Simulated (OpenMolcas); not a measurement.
# C2H6BFN (SMILES [CH2]N(C)BF), step by step, part 4 of 4

OpenMolcas 26.06. The steps go on from the part before.

## Step 6: An energy scan at MC-PDFT[tPBE](3,3)/ANO-R1 (sfX2C, RICD fitting) (run 5)

The input, step5.input:

```
* C2H6BFN MC-PDFT
>>> EXPORT MOLCAS_PRINT=2
>>> COPY $CurrDir/step2.RasOrb $Project.RasOrb
>>> ForEach K in (1, 2, 3, 4, 5, 6, 7, 8, 9)

&GATEWAY
  Coord
  $CurrDir/point$K.xyz
  Basis
  ANO-R1
  Group
  NoSym
  RICD

&SEWARD

&RASSCF
  FileOrb
  $Project.RasOrb
  Spin
  2
  Nactel
  3 0 0
  Inactive
  18
  Ras2
  3
  OrbListing
  Nothing

&MCPDFT
  KSDFT
  T:PBE
>>> EndDo
```

Run with:

```
$ export MOLCAS_MEM=1860
$ pymolcas step5.input > step5.log
```

The program printed:

```text
--- Start Module: gateway ---

                                              &GATEWAY

                       available to each process: 1.9 GB of memory, 1 thread

++    Symmetry information:
      ---------------------

                    Character Table for C1

                             E
                    a        1  x, y, xy, Rz, z, xz, Ry, yz, Rx, I
--

++    Basis set information:
      ----------------------

      Basis set label: C.ANO-R...3S2P1D.

      Electronic valence basis set:
      ------------------
      Associated Effective Charge   6.000000 au
      Associated Actual Charge      6.000000 au
      Nuclear Model: Finite nucleus - Gaussian distribution
        Gaussian exponent, Xi/bohr**(-2):  6.80775E+08

      Shell  nPrim  nBasis  Cartesian Spherical Contaminant
         s      12       3        X
         p       7       2        X
         d       3       1                 X

      Basis set label: N.ANO-R...3S2P1D.

      Electronic valence basis set:
      ------------------
      Associated Effective Charge   7.000000 au
      Associated Actual Charge      7.000000 au
      Nuclear Model: Finite nucleus - Gaussian distribution
        Gaussian exponent, Xi/bohr**(-2):  6.28656E+08

      Shell  nPrim  nBasis  Cartesian Spherical Contaminant
         s      13       3        X
         p       8       2        X
         d       4       1                 X

      Basis set label: C.ANO-R...3S2P1D.

      Electronic valence basis set:
      ------------------
      Associated Effective Charge   6.000000 au
      Associated Actual Charge      6.000000 au
      Nuclear Model: Finite nucleus - Gaussian distribution
        Gaussian exponent, Xi/bohr**(-2):  6.80775E+08

      Shell  nPrim  nBasis  Cartesian Spherical Contaminant
         s      12       3        X
         p       7       2        X
         d       3       1                 X

      Basis set label: B.ANO-R...3S2P1D.

      Electronic valence basis set:
      ------------------
      Associated Effective Charge   5.000000 au
      Associated Actual Charge      5.000000 au
      Nuclear Model: Finite nucleus - Gaussian distribution
        Gaussian exponent, Xi/bohr**(-2):  7.11787E+08

      Shell  nPrim  nBasis  Cartesian Spherical Contaminant
         s      12       3        X
         p       7       2        X
         d       3       1                 X

      Basis set label: F.ANO-R...3S2P1D.

      Electronic valence basis set:
      ------------------
      Associated Effective Charge   9.000000 au
      Associated Actual Charge      9.000000 au
      Nuclear Model: Finite nucleus - Gaussian distribution
        Gaussian exponent, Xi/bohr**(-2):  5.35469E+08

      Shell  nPrim  nBasis  Cartesian Spherical Contaminant
         s      13       3        X
         p       8       2        X
         d       4       1                 X

      Basis set label: H.ANO-R...2S1P.

      Electronic valence basis set:
      ------------------
      Associated Effective Charge   1.000000 au
      Associated Actual Charge      1.000000 au
      Nuclear Model: Finite nucleus - Gaussian distribution
        Gaussian exponent, Xi/bohr**(-2):  2.12482E+09

      Shell  nPrim  nBasis  Cartesian Spherical Contaminant
         s       7       2        X
         p       4       1        X
--

++    Molecular structure info:
      -------------------------

                    ************************************************
                    **** Cartesian Coordinates / bohr, angstrom ****
                    ************************************************

     Center  Label                x              y              z                     x              y              z
        1      C1               1.474236      -0.332206       2.480604              0.780132      -0.175796       1.312679
        2      N2               0.395769      -0.355450       0.116178              0.209432      -0.188096       0.061479
        3      C3              -1.585420       1.492513      -0.330364             -0.838968       0.789804      -0.174821
[... 7 lines of this table left out ...]
       11      H11              2.791375      -3.579701      -1.382752              1.477132      -1.894296      -0.731721

                    ***************************************
                    *    InterNuclear Distances / bohr    *
                    ***************************************

               1 C1            2 N2            3 C3            4 B4            5 F5            6 H6
    1 C1       0.000000
    2 N2       2.598872        0.000000
    3 C3       4.537911        2.745811        0.000000
    4 B4       4.605612        2.663195        4.723327        0.000000
[... 6 lines of this table left out ...]
   11 H11      5.215994        4.287367        6.781682        2.256756        4.133775        4.704256

               7 H7            8 H8            9 H9           10 H10          11 H11
    7 H7       0.000000
    8 H8       6.861080        0.000000
    9 H9       4.889636        3.353719        0.000000
   10 H10      4.894813        3.353739        3.353246        0.000000
   11 H11      7.246774        7.105388        7.987318        7.986176        0.000000

                    *******************************************
                    *    InterNuclear Distances / angstrom    *
                    *******************************************

[... 189 lines left out ...]
      Note: transformation to natural orbitals
[... 8 lines left out ...]
      Natural orbitals and occupation numbers for root  1
[... 20 lines left out ...]
      Final state energy(ies):
[... 106 lines left out ...]
      Natural orbitals for root   1 are written to the RASORB.1 file
[... 89 lines left out ...]
++    MC-PDFT RESULTS, STATE 0001
[... 350 lines left out ...]
                                         RASSCF iterations: Energy and convergence statistics
[... 21 lines left out ...]
      energy=    -258.096342
[... 11 lines left out ...]
++    Final optimization conditions:
[... 17 lines left out ...]
      Von Neumann Entropy (Root   1) =  0.57419
[... 115 lines left out ...]
 ###    WARNING: Deprecation warning: KSDF should be replaced                ###
[... 108 lines left out ...]
::    MCPDFT root number  1 Total energy:   -259.16829329
[... 336 lines left out ...]
      Note: transformation to natural orbitals
[... 8 lines left out ...]
      Natural orbitals and occupation numbers for root  1
[... 20 lines left out ...]
      Final state energy(ies):
[... 106 lines left out ...]
      Natural orbitals for root   1 are written to the RASORB.1 file
[... 89 lines left out ...]
++    MC-PDFT RESULTS, STATE 0001
[... 350 lines left out ...]
                                         RASSCF iterations: Energy and convergence statistics
[... 21 lines left out ...]
      energy=    -258.069429
[... 12 lines left out ...]
++    Final optimization conditions:
[... 17 lines left out ...]
      Von Neumann Entropy (Root   1) =  0.65042
[... 115 lines left out ...]
 ###    WARNING: Deprecation warning: KSDF should be replaced                ###
[... 108 lines left out ...]
::    MCPDFT root number  1 Total energy:   -259.13987773
[... 201 lines left out ...]
      conf/sym  111     Coeff  Weight
[... 16 lines left out ...]
      RASSCF energy for state  1                   -258.03238792
[... 42 lines left out ...]
      Dipole Moment (debye):
[... 130 lines left out ...]
      Wave function energy weight                0.00
[... 313 lines left out ...]
      Nuclear repulsion energy =  164.26827300
[... 88 lines left out ...]
      printout of CI-coefficients larger than  0.05 for root  1
[... 11 lines left out ...]
      *                                                    Final results                                                     *
[... 19 lines left out ...]
::    RASSCF root number  1 Total energy:   -257.99097609
[... 104 lines left out ...]
      Spin density orbitals for root   1 are written to the SPDORB.1 file
[... 117 lines left out ...]
      Total MCPDFT energy for state   1                                  -259.05262161
[... 329 lines left out ...]
      Convergence after  9 iterations
[... 12 lines left out ...]
      conf/sym  111     Coeff  Weight
[... 16 lines left out ...]
      RASSCF energy for state  1                   -257.95839328
[... 42 lines left out ...]
      Dipole Moment (debye):
[... 130 lines left out ...]
      Wave function energy weight                0.00
[... 313 lines left out ...]
      Nuclear repulsion energy =  163.03523244
[... 88 lines left out ...]
      printout of CI-coefficients larger than  0.05 for root  1
[... 11 lines left out ...]
      *                                                    Final results                                                     *
[... 19 lines left out ...]
::    RASSCF root number  1 Total energy:   -257.93974894
[... 104 lines left out ...]
      Spin density orbitals for root   1 are written to the SPDORB.1 file
[... 117 lines left out ...]
      Total MCPDFT energy for state   1                                  -258.98272219
[... 329 lines left out ...]
      Convergence after  8 iterations
[... 12 lines left out ...]
      conf/sym  111     Coeff  Weight
[... 16 lines left out ...]
      RASSCF energy for state  1                   -257.93352100
[... 42 lines left out ...]
      Dipole Moment (debye):
[... 41 lines left out ...]
      Total       -0.2178  -0.1576  -0.6054   0.2038  -0.2891  -0.0073   0.2469   0.2600   0.2393   0.2394

                   H11
      Nuclear      1.0000
      Electronic  -0.9123

      Total        0.0877
--

      Natural Bond Order analysis for root number:  1

++    Natural Bond Order analysis
      ---------------------------
      Based on LoProp computed density
      -------------------------------------------------------------------------------------
      Atom A       Atom B       Bond Order | Atom A       Atom B       Bond Order
        B4           H11            0.830  |   C3           H9             0.780
        C3           H8             0.781  |   C3           H10            0.786
      -------------------------------------------------------------------------------------
      NBO located      6.356 electrons involved in    4 bonds.
      NBO located      0.998 non-bonded electrons on atom C1
      NBO located      0.997 non-bonded electrons on atom N2
      NBO located      0.975 non-bonded electrons on atom C3
      NBO located      0.985 non-bonded electrons on atom B4
      NBO located      1.000 non-bonded electrons on atom F5
      NBO located      0.987 non-bonded electrons on atom F5
      The remaining   10.428 electrons are to be considered as diffuse
--

--

      Average orbitals are written to the RASORB file
      Natural orbitals for root   1 are written to the RASORB.1 file
      Spin density orbitals for root   1 are written to the SPDORB.1 file

--- Stop Module: rasscf /rc=_RC_ALL_IS_WELL_ ---
--- Module rasscf spent 4 seconds ---

--- Start Module: mcpdft ---

                                              &MCPDFT

                       available to each process: 1.9 GB of memory, 1 thread

 ###############################################################################
 ###    WARNING: Deprecation warning: KSDF should be replaced                ###
 ###    with FUNC keyword                                                    ###
 ###############################################################################

++    Wave function specifications:
      -----------------------------

      Number of closed shell electrons          36
      Number of electrons in active shells       3
      Max number of holes in RAS1 space          0
      Max nr of electrons in RAS3 space          0
      Number of inactive orbitals               18
      Number of active orbitals                  3
      Number of secondary orbitals              79
      Spin quantum number                      0.5
      State symmetry                             1
      Number of CSFs                             8
      Number of RASSCF root(s) available         1
--

++    Orbital specifications:
      -----------------------

      Symmetry species                           1
                                                 a
      Frozen orbitals                            0
      Inactive orbitals                         18
      Active orbitals                            3
      RAS1 orbitals                              0
      RAS2 orbitals                              3
      RAS3 orbitals                              0
      Secondary orbitals                        79
      Deleted orbitals                           0
      Number of basis functions                100
--

++    MCPDFT specifications:
      ----------------------

      Cholesky decomposition                     On
      Type of calculation                        MC-PDFT
      On-Top Functional                          T:PBE
      Exchange scaling factor                    1.00
      Correlation scaling factor                 1.00
      Wave function energy weight                0.00
--

      Numerical integration parameters
      --------------------------------
      Radial quadrature type:                         MHL
      Size of radial grid:                            75
      Lebedev angular grid:                           29
      Angular grid pruned with the crowding factor:  3.00E+00
                                 and fading factor:  6.00E+00
      Screening threshold for integral computation:   1.00E-11
      Radial quadrature accuracy:                     1.00E-25
      Maximum batch size:                             128
      AO values are stored on disk

++    DFT functional specifications:
      ------------------------------
      Using Libxc version: 6.2.2
      Please cite the following reference:
      S. Lehtola, C. Steigemann, M. J.T. Oliveira, and M. A.L. Marques.,  SoftwareX 7, 1–5 (2018) doi:10.1016/j.softx.2017.11.002

      * Perdew, Burke & Ernzerhof
        - J. P. Perdew, K. Burke, and M. Ernzerhof.,  Phys. Rev. Lett. 77, 3865 (1996) doi:10.1103/PhysRevLett.77.3865
        - J. P. Perdew, K. Burke, and M. Ernzerhof.,  Phys. Rev. Lett. 78, 1396 (1997) doi:10.1103/PhysRevLett.78.1396
      * Perdew, Burke & Ernzerhof
        - J. P. Perdew, K. Burke, and M. Ernzerhof.,  Phys. Rev. Lett. 77, 3865 (1996) doi:10.1103/PhysRevLett.77.3865
        - J. P. Perdew, K. Burke, and M. Ernzerhof.,  Phys. Rev. Lett. 78, 1396 (1997) doi:10.1103/PhysRevLett.78.1396
--
   File JOBOLD not found -- use JOBIPH.
      The MO-coefficients are taken from the file:
      JOBIPH
 Reference MC-SCF energies taken from JOBIPH

++    MC-PDFT RESULTS, STATE 0001
      ---------------------------

      MCSCF reference energy                                             -257.93352100

      Integrated total density:                                                 39.000
      Integrated alpha density before functional transformation:                20.000
      Integrated  beta density before functional transformation:                19.000
      Integrated alpha density  after functional transformation:                20.968
      Integrated  beta density  after functional transformation:                18.033
      Integrated alpha tau     before functional transformation:                 0.000
      Integrated  beta tau     before functional transformation:                 0.000
      Integrated alpha tau      after functional transformation:                 0.000
      Integrated  beta tau      after functional transformation:                 0.000
      NOTE:
      Densities after transformation are intermediate quantities
      and should not be interpreted as real spin densities

      Exchange energy scaling factor                                          1.000000
      Correlation energy scaling factor                                       1.000000

      Integrated alpha exchange energy                                      -17.143294
      Integrated beta  exchange energy                                      -15.898689
      Integrated  correlation   energy                                       -1.232816

      Nuclear Repulsion energy                                            162.29836533
      CASSCF contribution energy                                         -224.69901039
      On-top energy                                                       -34.27479892

      Total MCPDFT energy for state   1                                  -258.97380930
--

::    MCPDFT root number  1 Total energy:   -258.97380930

--- Stop Module: mcpdft /rc=_RC_ALL_IS_WELL_ ---
--- Module mcpdft spent 2 seconds ---

>>> END FOREACH

.##################.
.# Happy landing! #.
.##################.

    Timing: Wall=116.94 User=109.93 System=5.80
```

Run time: 2 min. Hardware: 1 thread of Intel Xeon Platinum 8259CL at 2.50GHz (Skylake/Cascade Lake), shared host; peak memory 0.085 GiB.

The scan, from its lowest point:

| H6–C1 (Å) | energy (kJ/mol) |
| --- | --- |
| 0.970 | 29.5 |
| 1.078 | 0.0 |
| 1.186 | 14.0 |
| 1.348 | 74.6 |
| 1.563 | 179.0 |
| 1.833 | 303.7 |
| 2.156 | 414.6 |
| 2.588 | 487.2 |
| 3.235 | 510.6 |

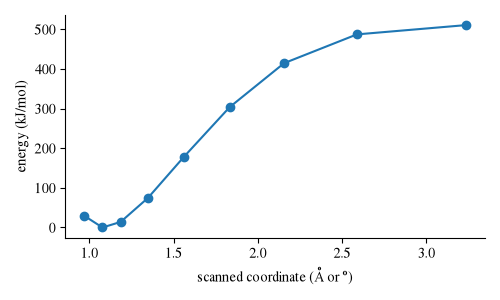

Energy along the scan.

## Step 7: What came out

This closing draws on all 4 parts.

| quantity | value |
| --- | --- |
| run 1, ROHF/ANO-R0: total energy | -257.26569 Eh |
| run 1, ROHF/ANO-R0: dipole moment | 1.63 D |
| run 2, CASSCF(3,3)/ANO-R1: total energy | -258.09635 Eh |
| run 2, CASSCF(3,3)/ANO-R1: dipole moment (CASSCF density) | 1.82 D |
| run 3, CASPT2(3,3)/ANO-R1: lowest energy of the scan | -258.80594 Eh |
| run 4, SC-NEVPT2(3,3)/ANO-R1: lowest energy of the scan | -258.80061 Eh |
| run 5, MC-PDFT[tPBE](3,3)/ANO-R1: lowest energy of the scan | -259.16829 Eh |

**Reading.** Mulliken charges (run 2, CASSCF(3,3)/ANO-R1) run from -0.28 on F5 to +0.21 on B4. The run (run 3, CASPT2(3,3)/ANO-R1) may have ended on a state above the lowest. The run (run 4, SC-NEVPT2(3,3)/ANO-R1) may have ended on a state above the lowest. The run (run 5, MC-PDFT[tPBE](3,3)/ANO-R1) may have ended on a state above the lowest.
